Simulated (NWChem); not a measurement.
**B3LYP/def2-SVP run of CO (carbon monoxide)**

Aim: the vertical ionisation energy of CO (carbon monoxide) at B3LYP/def2-SVP, from 2 runs. 

The results are computed with NWChem 7.3.0.

3 further runs of the same task are left out: 3 set aside as unsound or not needed.

**Measured values to compare with.**

NIST CCCBDB quotes, for the gas: vertical ionisation energy 14.01 eV; dipole moment 0.11 D.

The runs below are set against these values where they give the same quantity.

**1. The molecule**

CO has 2 atoms, charge 0, and is taken as a singlet. SMILES: `[C-]#[O+]`. The shape is that of a PBE0-D4/def2-TZVP optimisation.

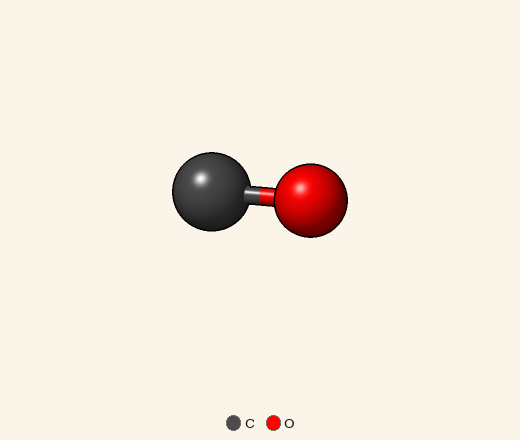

Viewed from a chosen angle; carbon dark grey, oxygen red.

**2. The energy at B3LYP/def2-SVP**

Input file co.nw:

```
start co
title "CO B3LYP"
memory total 2200 mb

geometry noautosym nocenter noautoz
 C      0.479900    -0.155100     0.247200
 O     -0.479900     0.155100    -0.247200
end

basis "ao basis" spherical bse
 * library def2-SVP
end

dft
 xc b3lyp
 grid fine
 convergence energy 1e-08
 iterations 100
 mulliken
 noprint "final vectors analysis"
end

task dft
```

The run is started by

```
nwchem co.nw > co.out
```

What it wrote:

```text
[...]
          Wavefunction type:  closed shell.
          No. of atoms     :     2
          No. of electrons :    14
[...]
          Charge           :     0
          Spin multiplicity:     1
[...]
          AO basis - number of functions:    28
[...]
              XC Information
              --------------
                         B3LYP Method XC Potential
                     Hartree-Fock (Exact) Exchange  0.200
                        Slater Exchange Functional  0.800 local
                    Becke 1988 Exchange Functional  0.720 non-local
              Lee-Yang-Parr Correlation Functional  0.810
                  VWN I RPA Correlation Functional  0.190 local
[...]
 d= 0,ls=0.0,diis     1   -113.1771698532 -1.36D+02  3.21D-02  3.81D-01     0.2
[...]
 d= 0,ls=0.0,diis     7   -113.2248945515 -2.37D-09  4.10D-07  4.46D-10     0.6
         Total DFT energy =     -113.224894551546
      One electron energy =     -198.350303978043
           Coulomb energy =       76.403121268171
    Exchange-Corr. energy =      -13.889496772728
 Nuclear repulsion energy =       22.611784931054
[...]
      Total Density - Mulliken Population Analysis
     ---------------------------------------------
    Atom       Charge   Shell Charges
 -----------   ------   -------------------------------------------------------
    1 C    6     5.99   1.99  1.11  0.74  1.62  0.46  0.08
    2 O    8     8.01   1.99  1.13  0.61  2.83  1.43  0.02
[...]
```

It took 1.1 s on 1 thread of Intel Xeon Platinum 8488C (Sapphire Rapids), shared host; peak memory 0.1 GiB.

**3. The doublet cation, same level**

Input file nw.xyz:

```xyz
2
CO
C      0.479900    -0.155100     0.247200
O     -0.479900     0.155100    -0.247200
```

Input file nw.nw:

```
START nw
TITLE "CO"
memory stack 880 mb heap 220 mb global 1100 mb
charge 1

GEOMETRY noautosym nocenter noautoz
   load format xyz nw.xyz
END

BASIS "ao basis" spherical bse
   * library def2-SVP
END

DFT
   xc b3lyp
   mult 2
   grid fine
   convergence energy 1e-08
   iterations 100
   mulliken
   noprint "final vectors analysis"
END

TASK dft energy
```

The run is started by

```
nwchem nw.nw > nw.out
```

What it wrote:

```text
[...]
          Wavefunction type:  spin polarized.
          No. of atoms     :     2
          No. of electrons :    13
[...]
          Charge           :     1
          Spin multiplicity:     2
[...]
          AO basis - number of functions:    28
[...]
              XC Information
              --------------
                         B3LYP Method XC Potential
                     Hartree-Fock (Exact) Exchange  0.200
                        Slater Exchange Functional  0.800 local
                    Becke 1988 Exchange Functional  0.720 non-local
              Lee-Yang-Parr Correlation Functional  0.810
                  VWN I RPA Correlation Functional  0.190 local
[...]
 d= 0,ls=0.0,diis     1   -112.3475206322 -1.35D+02  4.61D-02  8.83D-01     0.1
[...]
 d= 0,ls=0.0,diis    12   -112.7076889171 -6.79D-10  3.49D-07  5.01D-11     1.1
[...]
         Total DFT energy =     -112.707688917117
      One electron energy =     -192.527633545489
           Coulomb energy =       70.720471183496
    Exchange-Corr. energy =      -13.512311486179
 Nuclear repulsion energy =       22.611784931054
[...]
      Total Density - Mulliken Population Analysis
     ---------------------------------------------
    Atom       Charge   Shell Charges
 -----------   ------   -------------------------------------------------------
    1 C    6     5.28   1.99  1.01  0.21  1.67  0.33  0.07
    2 O    8     7.72   1.99  1.18  0.60  2.73  1.19  0.03
[...]
      <S2> =      0.7663 (Exact =     0.7500)
[...]
```

It took 1.6 s on 1 thread of Intel Xeon Platinum 8488C (Sapphire Rapids), shared host; peak memory 0.1 GiB.

**4. Summary of results**

Level: B3LYP/def2-SVP.

| quantity | value |
| --- | --- |
| singlet CO: total energy | -113.22489 Eh |
| singlet CO: dipole moment | 0.24 D |
| doublet cation: total energy | -112.70769 Eh |
| doublet cation: ⟨S²⟩ | 0.766 |
| vertical ionisation energy (to the doublet cation) | 14.074 eV |

**Reading.** Removing an electron at fixed nuclei costs 14.07 eV (1358 kJ/mol). The measured vertical value is 14.01 eV (NIST CCCBDB): this level is 0.06 eV (0.5 %) too high. At B3LYP/def2-SVP: Experiment gives 0.11 D for the dipole moment (NIST CCCBDB), so the computed value is 0.13 D (120 %) too high.
